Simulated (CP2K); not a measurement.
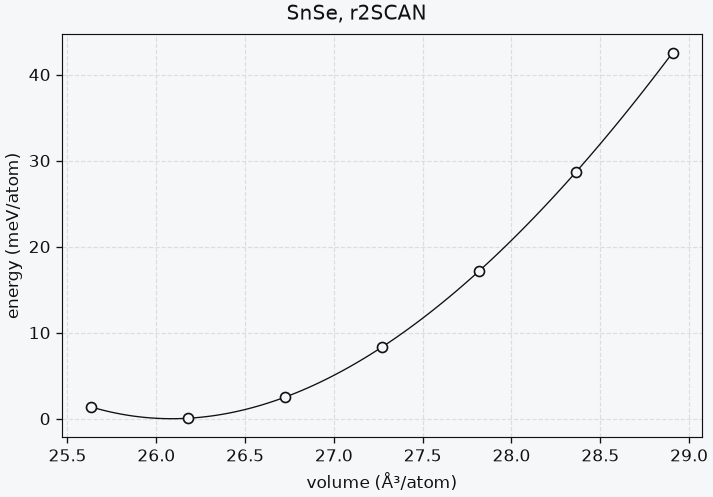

The plot gives the computed energy against volume for SnSe, space group Fm-3m (No. 225).

Starting cell:
```
CELL_PARAMETERS angstrom
4.25678 0.00000 0.00000
2.12839 3.68648 0.00000
2.12839 1.22883 3.47565
ATOMIC_POSITIONS crystal
Sn 0.00000 0.00000 0.00000
Se 0.50000 0.50000 0.50000
```

Method: DFT in Gaussian orbitals with a plane-wave density, no spin polarisation; energies at scaled volumes of the given cell, shape and fractions fixed, counted from the fit's minimum, third-order Birch-Murnaghan fit (CP2K 2026.2). Level: r2SCAN.

k mesh 8×8×8; occupations Fermi–Dirac; smearing width 0.05 eV; potentials GTH SCAN with UZH TZVP basis; density cutoff 9184 eV; program settings ngrids 4, basis sets Sn TZVP-MOLOPT-SCAN-GTH-q4, basis sets Se TZVP-MOLOPT-SCAN-GTH-q6, cutoff ry 675 Ry, rel cutoff ry 60 Ry.

From this curve and the settings, what does the calculation give for the pressure at the same points?

The pressure falls from 0.97 GPa at volume 25.63 Å³/atom to −4.40 GPa at 28.91 Å³/atom, and changes sign near 26.09 Å³/atom.

```json
{"volume (Å³/atom)": "25.63", "pressure (GPa)": "0.97"}
{"volume (Å³/atom)": "26.18", "pressure (GPa)": "-0.19"}
{"volume (Å³/atom)": "26.73", "pressure (GPa)": "-1.23"}
{"volume (Å³/atom)": "27.27", "pressure (GPa)": "-2.17"}
{"volume (Å³/atom)": "27.82", "pressure (GPa)": "-3.00"}
{"volume (Å³/atom)": "28.36", "pressure (GPa)": "-3.74"}
{"volume (Å³/atom)": "28.91", "pressure (GPa)": "-4.40"}
```

Cost: the r2SCAN equation of state behind this (2 atoms in its input) needed 6.2 min of wall time on one thread of AMD EPYC 7R43 (Zen 3). The host was shared, so the time is rough.
